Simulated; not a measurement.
## Collinear magnetic orders of SrFeO3

Wanted: the moments of SrFeO3 and the energy of each order that was tried.

Main program and level: unnamed code; PBE with U = 4.5 eV on Fe d; plane-wave spin-polarised DFT, collinear, default PAW files, self-consistent single point.

**What experiment says.**

For SrFeO3, cubic perovskite (floating-zone crystal annealed at 5 kbar oxygen, 2 K), “Neutron diffraction study of spin and charge ordering in SrFeO(3-delta)” (2012, arxiv:1207.0921) gives, by single-crystal neutron diffraction: moment (ordered Fe4+ moment in helical phase I) 2.96 ± 0.012 μB.

**1. The starting structure**

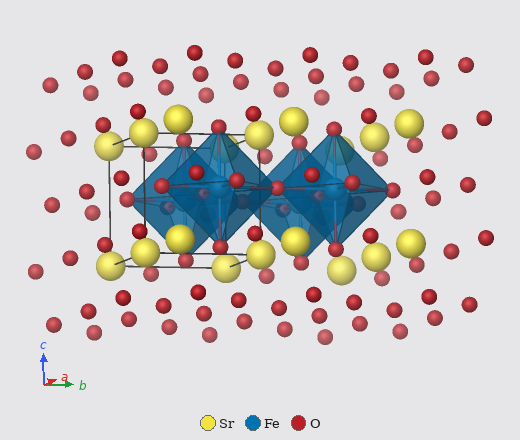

The cell as given, slightly off an axis (strontium yellow, iron blue, oxygen red). 2×2×1 cells are drawn. Some periodic images of atoms are drawn too.

**2. Run 1 (ferro +)**

The density is converged from the given moments; the state reached depends on that start.

All moments start parallel, the simplest order.

input.yaml reads:

```yaml
crystal:
  lattice:
    - [3.8288137933, 0.0, 0.0]
    - [0.0, 3.8288137933, 0.0]
    - [0.0, 0.0, 3.8288137933]
  atoms:
    - { symbol: Sr, position: [0.0, 0.0, 0.0] }
    - { symbol: Fe, position: [0.5, 0.5, 0.5], spin: 4.0 }
    - { symbol: O, position: [0.0, 0.5, 0.5] }
    - { symbol: O, position: [0.5, 0.0, 0.5] }
    - { symbol: O, position: [0.5, 0.5, 0.0] }
magnetization:
  spin_polarized: true
kpoints:
  mp_grid: { grid: [8, 8, 8] }
hamiltonian:
  xc: pbe
  hubbard: { sites: [{ species: Fe, l: d, u_eff: 4.5 }] }
scf:
  occupations: { method: fermi_dirac, width: 0.02 }
checkpoint:
  write: ground.run
  compress: false
  write_wavefunctions: false
  write_every: 100000
```

Started as:

```console
dft run input.yaml --threads 4 --pin off --max-ram 8192MiB --backend cpu --events-out ev --progress --plain --runs-dir out
```

Numbers of over 12 decimals in the logs are rounded to 6 here.

Output:

```text
Sr: projections on atomic orbitals take those of the free atom [Ar 3d10] 4s2 4p6 5s2, of charge +0.00 (hamiltonian.pseudopotentials.projection_atoms); the dataset's partial waves leave at most 2.8e-6 of an orbital's norm unspanned inside its sphere
Fe: projections on atomic orbitals take those of the free atom [Ne] 3s2 3p6 3d6 4s2, of charge +0.00 (hamiltonian.pseudopotentials.projection_atoms); the dataset's partial waves leave at most 1.1e-6 of an orbital's norm unspanned inside its sphere
O: projections on atomic orbitals take those of the free atom [He] 2s2 2p4, of charge +0.00 (hamiltonian.pseudopotentials.projection_atoms); the dataset's partial waves leave at most 1.9e-8 of an orbital's norm unspanned inside its sphere
Engine: dft, aarch64-unknown-linux-gnu
Pseudopotentials: kind: paw
Pseudopotential: Sr, paw, valence charge 10, recommended cutoff 420 eV (normal), Sr.paw
Pseudopotential: Fe, paw, valence charge 16, recommended cutoff 420 eV (normal), Fe.paw
Pseudopotential: O, paw, valence charge 6, recommended cutoff 420 eV (normal), O.paw
Functional definition: PBE
  parameter kappa = 0.804
  parameter beta = 0.066725
  exchange = pbe_x(kappa = kappa, mu = beta*pi^2/3)
  correlation = pbe_c(beta = beta)
Crystal: 5 atoms, lattice volume = 56.130 Å³
Basis set: ecut = 420 eV, 1045 PW (Γ)
Bands: 29, of which v1, the nominal top of the filled ones, is band 22 counted from 1 (21 counted from 0)
Symmetry: 48 space group operations
Space group: Pm-3m (ITA 221), of the structure as read, at distance tolerance 3.8e-5 Å
Magnetic group: BNS 221.92 (UNI 1594), of the structure as read, at distance tolerance 3.8e-5 Å
k-points: 35 of 512
Non-local potential: Sr, projectors of the file, l = 0: 3, l = 1: 2, l = 2: 2
Non-local potential: Fe, projectors of the file, l = 0: 3, l = 1: 2, l = 2: 3, l = 3: 1
Non-local potential: O, projectors of the file, l = 0: 2, l = 1: 2, l = 2: 1
PAW form: soft (Blöchl's): semilocal exchange-correlation on the pseudo side does not see the compensation charge
PAW one-centre angular grid: Sr, 110 points (default); XC on 64 Gauss nodes
PAW one-centre angular grid: Fe, 590 points (default); XC on 64 Gauss nodes
PAW one-centre angular grid: O, 110 points (default); XC on 64 Gauss nodes
Initial density: superposition of atomic densities (chi_scale 0.1, normalization cell, long waves kept (reshape's long-wave potential 0.00 eV rms))
Starting moments: Σ|m| = 4 μB on 1 of 5 sites
Initial wavefunctions: pseudopotential atomic-orbital guess
Functional: x = pbe(κ = 0.804, μ = 0.219515), c = pbe(β = 0.066725)
SCF iter   1: F=—  HF=-9726.652093 eV  |F-HF|=—  |Δ(HF+E_count)|=         —  Δρ=3.55e-2 (↑3.55e-2 ↓3.40e-2)  dr2=1.79e0  dr2_m=2.08e-1  M=4.000 μB ∫|m|=4.241 μB  β_m=1.00  ethr=3.10e-3  ⟨swp⟩=7.7  Hψ=9805  notcnv=0
preconditioner: auto → Resta (q_TF=auto, 2.620 Å⁻¹)  ε∞=5.8  [insulator: Δε(μ)=0.122 eV  Ē_g=13.213 eV  σ=0.020 eV  W_gap=0.87  n_scr=18 (ndim 8)  ℏωp=28.9 eV  f_vac=0.000  D(μ)=0.17/eV (n_scr^D=0)  ε∞_Penn≈5.8]
spin=Collinear: Resta preconditioning applied to the charge; magnetization (m = ρ↑ − ρ↓) channel mixes plain (no charge-response kernel on spin).
SCF iter   2: F=—  HF=-9726.641613 eV  |F-HF|=—  |Δ(HF+E_count)|=   1.05e-2  Δρ=2.11e-2 (↑2.06e-2 ↓2.11e-2)  dr2=1.14e0  dr2_m=3.51e-3  M=4.000 μB ∫|m|=4.294 μB  β_m=1.00  ethr=3.10e-3  ⟨swp⟩=2.2  Hψ=2933  notcnv=0  defer=154
SCF iter   3: F=—  HF=-9726.540707 eV  |F-HF|=—  |Δ(HF+E_count)|=   1.01e-1  Δρ=9.71e-3 (↑7.26e-3 ↓9.71e-3)  dr2=1.07e-1  dr2_m=6.38e-3  M=4.000 μB ∫|m|=4.260 μB  β_m=0.30  ethr=2.58e-3  ⟨swp⟩=2.8  Hψ=3597  notcnv=0  defer=154
SCF iter   4: F=—  HF=-9726.598763 eV  |F-HF|=—  |Δ(HF+E_count)|=   5.81e-2  Δρ=5.67e-3 (↑5.56e-3 ↓5.67e-3)  dr2=3.27e-2  dr2_m=3.71e-3  M=4.000 μB ∫|m|=4.255 μB  β_m=0.30  ethr=2.44e-4  ⟨swp⟩=3.2  Hψ=4201  notcnv=0  defer=151
SCF iter   5: F=—  HF=-9726.643667 eV  |F-HF|=—  |Δ(HF+E_count)|=   4.49e-2  Δρ=3.68e-3 (↑3.68e-3 ↓2.96e-3)  dr2=5.00e-3  dr2_m=3.96e-3  M=4.000 μB ∫|m|=4.245 μB  β_m=0.30  ethr=7.43e-5  ⟨swp⟩=2.5  Hψ=3832  notcnv=0  defer=151
SCF iter   6: F=—  HF=-9726.665943 eV  |F-HF|=—  |Δ(HF+E_count)|=   2.23e-2  Δρ=4.43e-3 (↑1.68e-3 ↓4.43e-3)  dr2=6.20e-3  dr2_m=4.29e-3  M=4.000 μB ∫|m|=4.232 μB  β_m=0.30  ethr=1.14e-5  ⟨swp⟩=2.2  Hψ=3496  notcnv=0  defer=151
SCF iter   7: F=—  HF=-9726.676074 eV  |F-HF|=—  |Δ(HF+E_count)|=   1.01e-2  Δρ=2.13e-3 (↑2.13e-3 ↓1.94e-3)  dr2=6.72e-5  dr2_m=2.08e-3  M=4.000 μB ∫|m|=4.230 μB  β_m=0.30  ethr=1.14e-5  ⟨swp⟩=2.7  Hψ=3505  notcnv=0  defer=151
SCF iter   8: F=—  HF=-9726.681776 eV  |F-HF|=—  |Δ(HF+E_count)|=   5.70e-3  Δρ=1.75e-3 (↑1.65e-3 ↓1.75e-3)  dr2=6.13e-5  dr2_m=1.47e-3  M=4.000 μB ∫|m|=4.226 μB  β_m=0.30  ethr=1.53e-7  ⟨swp⟩=2.0  Hψ=3670  notcnv=0  defer=151
Mixer restart at iter 8: flushing history
spin-set hold released at iteration 8 (site moments contracting): the magnetisation degrees of freedom join the quasi-Newton model from the next iteration; the mixer history was flushed
SCF iter   9: F=—  HF=-9726.684748 eV  |F-HF|=—  |Δ(HF+E_count)|=   2.97e-3  Δρ=1.40e-3 (↑1.39e-3 ↓1.40e-3)  dr2=2.93e-5  dr2_m=9.84e-4  M=4.000 μB ∫|m|=4.223 μB  β_m=0.65  ethr=1.39e-7  ⟨swp⟩=2.0  Hψ=3486  notcnv=0  defer=151
SCF iter  10: F=—  HF=-9726.688248 eV  |F-HF|=—  |Δ(HF+E_count)|=   3.50e-3  Δρ=5.91e-4 (↑2.10e-4 ↓5.91e-4)  dr2=6.49e-5  dr2_m=8.20e-5  M=4.000 μB ∫|m|=4.211 μB  β_m=0.82  ethr=6.65e-8  ⟨swp⟩=3.0  Hψ=4259  notcnv=0  defer=151
SCF iter  11: F=—  HF=-9726.688335 eV  |F-HF|=—  |Δ(HF+E_count)|=   8.70e-5  Δρ=4.34e-4 (↑4.34e-4 ↓3.14e-4)  dr2=2.35e-4  dr2_m=5.55e-6  M=4.000 μB ∫|m|=4.210 μB  β_m=0.73  ethr=6.65e-8  ⟨swp⟩=2.0  Hψ=3641  notcnv=0  defer=151
SCF iter  12: F=—  HF=-9726.688306 eV  |F-HF|=—  |Δ(HF+E_count)|=   2.81e-5  Δρ=1.34e-4 (↑1.34e-4 ↓5.85e-5)  dr2=1.32e-5  dr2_m=1.45e-6  M=4.000 μB ∫|m|=4.208 μB  β_m=0.86  ethr=6.65e-8  ⟨swp⟩=2.0  Hψ=3546  notcnv=0  defer=151
SCF iter  13: F=—  HF=-9726.688307 eV  |F-HF|=—  |Δ(HF+E_count)|=   2.54e-7  Δρ=4.75e-5 (↑4.75e-5 ↓2.59e-5)  dr2=1.64e-6  dr2_m=1.64e-7  M=4.000 μB ∫|m|=4.207 μB  β_m=0.72  ethr=3.00e-8  ⟨swp⟩=1.5  Hψ=2264  notcnv=0  defer=151
SCF iter  14: F=—  HF=-9726.688307 eV  |F-HF|=—  |Δ(HF+E_count)|=   1.53e-7  Δρ=9.07e-6 (↑9.07e-6 ↓7.92e-6)  dr2=1.04e-7  dr2_m=1.98e-9  M=4.000 μB ∫|m|=4.207 μB  β_m=0.86  ethr=3.72e-9  ⟨swp⟩=2.3  Hψ=2929  notcnv=0  defer=151
SCF iter  15: F=-9726.688307 eV  HF=-9726.688307 eV  |F-HF|=1.03e-8  |Δ(HF+E_count)|=   7.08e-9  Δρ=2.90e-6 (↑1.94e-6 ↓2.90e-6)  dr2=1.11e-8  dr2_m=2.13e-10  M=4.000 μB ∫|m|=4.207 μB  ethr=2.27e-10  ⟨swp⟩=2.0  Hψ=3820  notcnv=0
SCF 1 converged in 15 iterations: F = -9726.688307 eV  dr2 = 1.11e-8
  greatest PAW one-centre occupation: 1.001 electrons in one spin orbital (limit 2), on the Fe atom at site 1 (counted from 0), in its partial waves of l = 1
SCF converged after 15 iterations
Magnetization: 4.0000 μB (24.0000 up, 20.0000 down)
Absolute magnetization: 4.2215 μB (∫|ρ↑−ρ↓|, with the PAW one-centre terms)
Spin contamination: 0.1747 ħ² per cell (⟨S²⟩ above its minimum at these occupations)
Per-site moments (μB) at R_I (Å): [(0.00820519, 1.116794), (3.429634, 0.789693), (0.058218, 0.789693), (0.058218, 0.789693), (0.058218, 0.789693)]
Free energy (F): -9726.688307 eV
Harris-Foulkes:  -9726.688307 eV  (|F-HF|=1.03e-8)
Internal energy: -9726.687973 eV  (E = F + TS)
E sigma→0 (E₀):  -9726.688140 eV
Entropy (-TS):   -0.000334 eV (-0.067 meV/atom)
Fermi energy:    10.869653 eV
--- Per-component energies (eV) ---
  E_band       = -369.313199
  E_kinetic    = 1113.233019
  E_local      = -4335.850201  (includes V_loc(G=0)·N_el)
  E_nonlocal   = 564.742007
  E_hartree    = 1665.908222
  E_xc         = -513.401479
  E_vxc        = -597.481359  (∫ρ·V_xc dr)
  E_hubbard    = 2.420079  (on-site DFT+U / exact-exchange correction)
  E_vhub       = -8.360296  (the Hubbard potential's part of the band-sum identity)
  E_paw        = -4530.740459  (= ΣΔE_a)
  E_vpaw       = -437.427237  (= ΣTr[D̂ρ^β])
  E_aug_tail   = 0.008722  (compensation charges beyond the density's cutoff)
  E_ewald      = -3693.007883
  E_smearing   = -0.000334  (= −TS)
  E_closure    = -0.000000  (closes the sum)
  Σ components = -9726.688307   (vs F -9726.688307, Δ=0.00e0)
Occupation matrices written to <dir>
```

Wall time 2.5 s (4 threads of Arm Neoverse V2, shared host); peak memory 0.42 GiB; 8.8 s of CPU time.

In the SCF lines HF is the Harris–Foulkes energy and dr2 the Hartree energy of the density residual, in eV; the loop may stop once dr2 is under the threshold and the program's other checks hold. Hψ counts applications of the Hamiltonian.

Site moment by atom:

| atom | site moment (μB) |
| --- | --- |
| Sr1 | 0.01 |
| Fe2 | 3.43 |
| O3 | 0.06 |
| O4 | 0.06 |
| O5 | 0.06 |

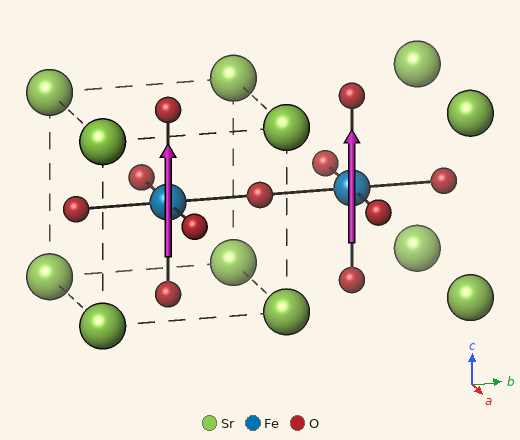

Site moment as arrows, the longest 3.43 μB. Up and down stand for the sign. Arrows give size and sign along the axis of quantisation, drawn up and down the page. 1×2×1 cells are drawn. Some periodic images of atoms are drawn too.

The run ends ferromagnetic, with moments up to 3.43 μB.

**3. Run 2 (antiferro q=(1/2,1/2,1/2) +−)**

Wavevectors q are in fractions of the reciprocal vectors of the first cell as typed.

Now an order with opposed moments, at the same cutoff and smearing.

To compare like with like, the orbital state of the lowest run so far is carried over.

The cell is doubled to 10 atoms to hold this order.

input.yaml reads:

```yaml
crystal:
  lattice:
    - [7.6576275866, 0.0, 0.0]
    - [3.8288137933, 3.8288137933, 0.0]
    - [3.8288137933, 0.0, 3.8288137933]
  atoms:
    - { symbol: Sr, position: [0.0, 0.0, 0.0] }
    - { symbol: Sr, position: [0.5, 0.0, 0.0] }
    - { symbol: Fe, position: [0.75, 0.5, 0.5], spin: 4.0 }
    - { symbol: Fe, position: [0.25, 0.5, 0.5], spin: -4.0 }
    - { symbol: O, position: [0.5, 0.5, 0.5] }
    - { symbol: O, position: [0.0, 0.5, 0.5] }
    - { symbol: O, position: [0.0, 0.0, 0.5] }
    - { symbol: O, position: [0.5, 0.0, 0.5] }
    - { symbol: O, position: [0.0, 0.5, 0.0] }
    - { symbol: O, position: [0.5, 0.5, 0.0] }
magnetization:
  spin_polarized: true
kpoints:
  mp_grid: { grid: [4, 8, 8] }
hamiltonian:
  xc: pbe
  hubbard:
    occupation_matrices:
      a1_more:
        matrix:
          - [0.8771, 0.0, 0.0, 0.0, 0.0]
          - [0.0, 0.9971, 0.0, 0.0, 0.0]
          - [0.0, 0.0, 0.9971, 0.0, 0.0]
          - [0.0, 0.0, 0.0, 0.8771, 0.0]
          - [0.0, 0.0, 0.0, 0.0, 0.9971]
      a1_less:
        matrix:
          - [0.2988, 0.0, 0.0, 0.0, 0.0]
          - [0.0, 0.1746, 0.0, 0.0, 0.0]
          - [0.0, 0.0, 0.1746, 0.0, 0.0]
          - [0.0, 0.0, 0.0, 0.2988, 0.0]
          - [0.0, 0.0, 0.0, 0.0, 0.1746]
    sites:
      - { site: 2, l: d, u_eff: 4.5, starting_ns: [{ spin: up, occupation_matrix: a1_more }, { spin: down, occupation_matrix: a1_less }] }
      - { site: 3, l: d, u_eff: 4.5, starting_ns: [{ spin: up, occupation_matrix: a1_less }, { spin: down, occupation_matrix: a1_more }] }
scf:
  occupations: { method: fermi_dirac, width: 0.02 }
  lower_state_search: "off"
checkpoint:
  write: ground.run
  compress: false
  write_wavefunctions: false
  write_every: 100000
```

Output:

```text
[...]
Crystal: 10 atoms, lattice volume = 112.259 Å³
Basis set: ecut = 420 eV, 2133 PW (Γ)
Bands: 58, of which v1, the nominal top of the filled ones, is band 44 counted from 1 (43 counted from 0)
Symmetry: 48 space group operations
[...]
k-points: 19 of 256
[...]
Starting moments: Σ|m| = 8 μB on 2 of 10 sites
Starting magnetic order: antiferromagnet; a translation exchanges its spin sublattices: spin-degenerate at every k-point
[...]
SCF iter   1: F=—  HF=-19452.796231 eV  |F-HF|=—  |Δ(HF+E_count)|=         —  Δρ=3.30e-2 (↑3.30e-2 ↓3.30e-2)  dr2=3.65e0  dr2_m=1.75e-1  M=0.000 μB ∫|m|=7.421 μB  β_m=1.00  ethr=3.10e-3  ⟨swp⟩=7.2  Hψ=4576  notcnv=0  defer=15
[...]
spin=Collinear: Kerker preconditioning applied to the charge; magnetization (m = ρ↑ − ρ↓) channel mixes plain (no charge-response kernel on spin).
SCF iter   2: F=—  HF=-19452.878919 eV  |F-HF|=—  |Δ(HF+E_count)|=   8.27e-2  Δρ=2.16e-2 (↑2.16e-2 ↓2.16e-2)  dr2=2.47e0  dr2_m=1.29e-2  M=0.000 μB ∫|m|=7.624 μB  β_m=1.00  ethr=3.10e-3  ⟨swp⟩=2.0  Hψ=1387  notcnv=0  defer=142
[...]
SCF iter  19: F=-19452.680242 eV  HF=-19452.680242 eV  |F-HF|=4.94e-8  |Δ(HF+E_count)|=  2.18e-11  Δρ=3.37e-6 (↑3.37e-6 ↓3.37e-6)  dr2=4.50e-8  dr2_m=3.48e-10  M=0.000 μB ∫|m|=7.440 μB  ethr=1.14e-10  ⟨swp⟩=2.0  Hψ=2019  notcnv=0
SCF 1 converged in 19 iterations: F = -19452.680242 eV  dr2 = 4.50e-8
[...]
SCF converged after 19 iterations
Magnetization: 0.0000 μB (44.0000 up, 44.0000 down)
Absolute magnetization: 7.4454 μB (∫|ρ↑−ρ↓|, with the PAW one-centre terms)
[...]
Per-site moments (μB) at R_I (Å): [(-3.9811968549113386e-16, 1.116794), (4.282464547350078e-16, 1.116794), (3.300809, 0.789693), (-3.300809, 0.789693), (-1.1250004992674068e-16, 0.789693), (1.2158607484635993e-16, 0.789693), (2.640802897421943e-17, 0.789693), (-3.389458867284575e-17, 0.789693), (3.3897152237250864e-17, 0.789693), (-2.815321891552204e-17, 0.789693)]
Free energy (F): -19452.680242 eV
[...]
Internal energy: -19452.668606 eV  (E = F + TS)
E sigma→0 (E₀):  -19452.674424 eV
Entropy (-TS):   -0.011636 eV (-1.164 meV/atom)
Fermi energy:    10.553582 eV
[...]
--- Specified on-site occupations, and those of the state reported ---
  electrons in the specified blocks: 11.7338 specified, 11.8399 found
  site 2 (l=d) ↓: largest change of an orbital's occupation 0.0784; electrons 1.1214 specified, 1.2028 found; spectral distance 0.1191
  site 3 (l=d) ↑: largest change of an orbital's occupation 0.0784; electrons 1.1214 specified, 1.2028 found; spectral distance 0.1191
[...]
Occupation matrices written to <dir>
```

Wall time 3.2 s (4 threads); peak memory 0.63 GiB; 12 s of CPU time.

Site moment by atom:

| atom | site moment (μB) |
| --- | --- |
| Sr1 | 0.00 |
| Sr2 | 0.00 |
| Fe3 | 3.30 |
| Fe4 | -3.30 |
| O5 | 0.00 |
| O6 | 0.00 |
| O7 | 0.00 |
| O8 | 0.00 |
| O9 | 0.00 |
| O10 | 0.00 |

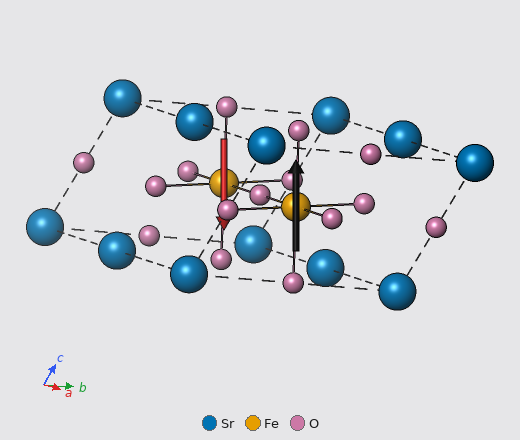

Site moment as arrows, the longest 3.30 μB. Up and down stand for the sign. Arrows give size and sign along the axis of quantisation, drawn up and down the page. The two directions have two colours. Some periodic images of atoms are drawn too.

The run ends antiferromagnetic, with moments up to 3.30 μB, 69.6 meV an atom above the first run in free energy.

**4. Order 3, typed as antiferro q=(0,1/2,1/2) +−**

A self-consistent run from these starting moments shows which magnetic state they lead to.

The shells start from the occupation matrices of the lowest run so far, in the hope that the orders share one orbital state.

The cell is doubled to 10 atoms to hold this order.

This run holds the same structure in another cell (a 7.658 → 3.829 Å, b 5.415 → 7.658 Å, α 60.0 → 45.0°, β 45.0 → 90.0°, γ 45.0 → 90.0°).

input.yaml, the sections that differ from step 3:

```yaml
crystal:
  lattice:
    - [3.8288137933, 0.0, 0.0]
    - [0.0, 7.6576275866, 0.0]
    - [0.0, 3.8288137933, 3.8288137933]
  atoms:
    - { symbol: Sr, position: [0.0, 0.0, 0.0] }
    - { symbol: Sr, position: [0.0, 0.5, 0.0] }
    - { symbol: Fe, position: [0.5, 0.0, 0.5], spin: 4.0 }
    - { symbol: Fe, position: [0.5, 0.5, 0.5], spin: -4.0 }
    - { symbol: O, position: [0.0, 0.0, 0.5] }
    - { symbol: O, position: [0.0, 0.5, 0.5] }
    - { symbol: O, position: [0.5, 0.75, 0.5] }
    - { symbol: O, position: [0.5, 0.25, 0.5] }
    - { symbol: O, position: [0.5, 0.25, 0.0] }
    - { symbol: O, position: [0.5, 0.75, 0.0] }
kpoints:
  mp_grid: { grid: [8, 4, 8] }
# magnetization, hamiltonian, scf, checkpoint: as in step 3
```

Output:

```text
[...]
Crystal: 10 atoms, lattice volume = 112.259 Å³
Basis set: ecut = 420 eV, 2137 PW (Γ)
Bands: 58, of which v1, the nominal top of the filled ones, is band 44 counted from 1 (43 counted from 0)
Symmetry: 16 space group operations
[...]
k-points: 45 of 256
[...]
Starting moments: Σ|m| = 8 μB on 2 of 10 sites
[...]
Free energy (F): -19453.012133 eV
[...]
Internal energy: -19453.008988 eV  (E = F + TS)
E sigma→0 (E₀):  -19453.010560 eV
Entropy (-TS):   -0.003145 eV (-0.314 meV/atom)
Fermi energy:    10.617271 eV
[...]
--- Specified on-site occupations, and those of the state reported ---
  electrons in the specified blocks: 11.7338 specified, 11.8115 found
[...]
Occupation matrices written to <dir>
[key lines of the parts left out:]
SCF converged after 17 iterations
Magnetization: 0.0000 μB (44.0000 up, 44.0000 down)
```

Wall time 7.2 s (4 threads); peak memory 0.79 GiB; 28 s of CPU time.

(Continued in part 2 of 2.)

[Logs and program files are shortened in this print: banners, set-up blocks, solver, clock and traceback lines can be left out without a mark of their own.]

[Logs are printed without paths, hosts, clocks, repeated set-up lines and the standing remarks that a program may print on its own settings, such as how far it seeks lower states.]

[Hosts, paths, dates, database ids (printed as entryN), source tags and the programs' standing remarks are cut or masked in the printed files.]

[Where a cell is said to come from a database of computed structures, the database is the Materials Project.]
